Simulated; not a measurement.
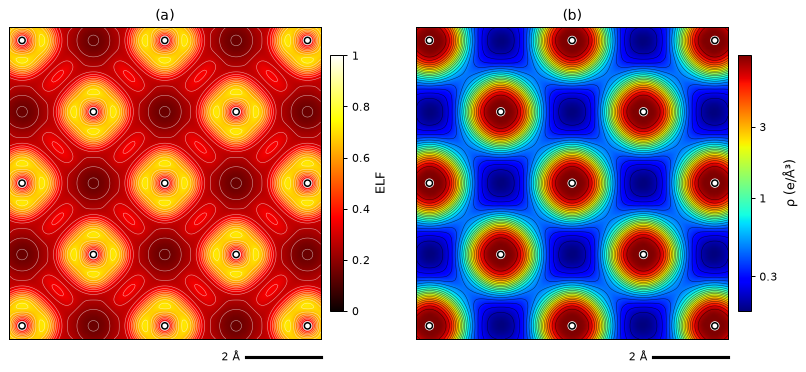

Figure. Ir. (a) electron localisation function; (b) valence electron density on the (100) plane of the conventional cell. Circles mark the nuclei in the plane (Ir).

Space group Fm-3m.

The calculation used Kohn-Sham DFT of a periodic cell, PBE0, spin-orbit coupling, built-in PAW.

Core electrons are frozen (PAW), and the valence fields are smoothed inside the atomic spheres.

Input file:

```
crystal:
  lattice:
    - [0.0, 1.9156, 1.9156]
    - [1.9156, 0.0, 1.9156]
    - [1.9156, 1.9156, 0.0]
  atoms:
    - { symbol: Ir, position: [0.0, 0.0, 0.0] }
hamiltonian:
  xc: pbe0
  pseudopotentials: { kind: paw_fr }
magnetization:
  noncollinear: true
  spin_orbit: true
kpoints:
  mp_grid: { grid: [6, 6, 6] }
scf:
  occupations: { method: fermi_dirac, width: 0.05 }
output:
  forces: true
  stress: true
  eigenvalues: true
  write_density: true
  write_potential: true
  elf: true
  volumetric_format: npy
```

Command:

```sh
dft run input.yaml --threads 2 --pin off --max-ram 5632MiB --backend cpu --events-out ev --progress --plain --runs-dir out
```

Below, planes, directions and counts refer to the conventional cell (a = 3.83 Å, b = 3.83 Å, c = 3.83 Å, α = 90.00°, β = 90.00°, γ = 90.00°).

> Interpret the plot.

The section cuts through Ir sites.
Ir–Ir (2.71 Å): ρ is about 0.45 e/Å³ halfway; the ELF is about 0.35 at the midpoint.
Between the atoms the lowest density in this plane is 0.18 e/Å³.
The features right at Ir lie inside the PAW spheres, where the map follows smoothed inner orbitals and isn't to be read closely.

The PBE0 single point with spin-orbit coupling behind this needed 47 s of wall time on 2 threads of AMD EPYC 7B13 (Zen 3), with a peak memory of 0.76 GiB. The host was shared with other jobs. The program was a development build.
